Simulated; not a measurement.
# NH₄F seen along its three axes

NH₄F (space group P6₃mc, No. 186), with a = 4.385 Å and c = 7.113 Å. This is the relaxed structure, by PBEsol with D3(BJ) dispersion.

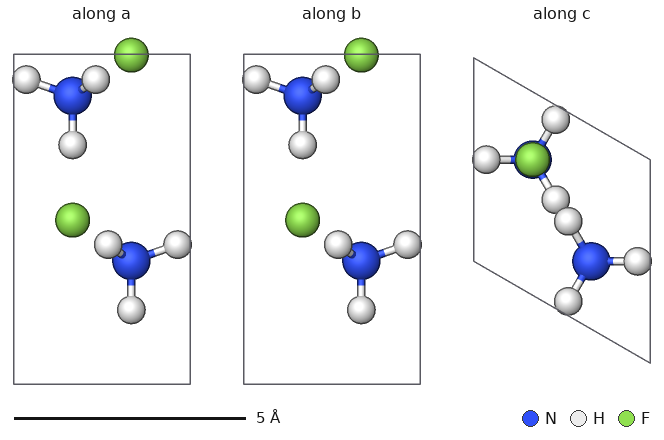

Down c the outline of the cell is a rhombus with angles of 60° and 120°, 4.38 Å on a side. The other two views show the cell's height c = 7.11 Å.

Atoms that lie behind one another merge in such a view: the 12 balls drawn show at 10 places down a, 10 places down b and 8 places down c.

Run time: 7.2 s on 8 threads of Arm Neoverse V2, shared host (cell relaxation, PBEsol+D3(BJ), H4NF, 12 atoms, k-mesh 6×6×4, cutoff 420 eV).
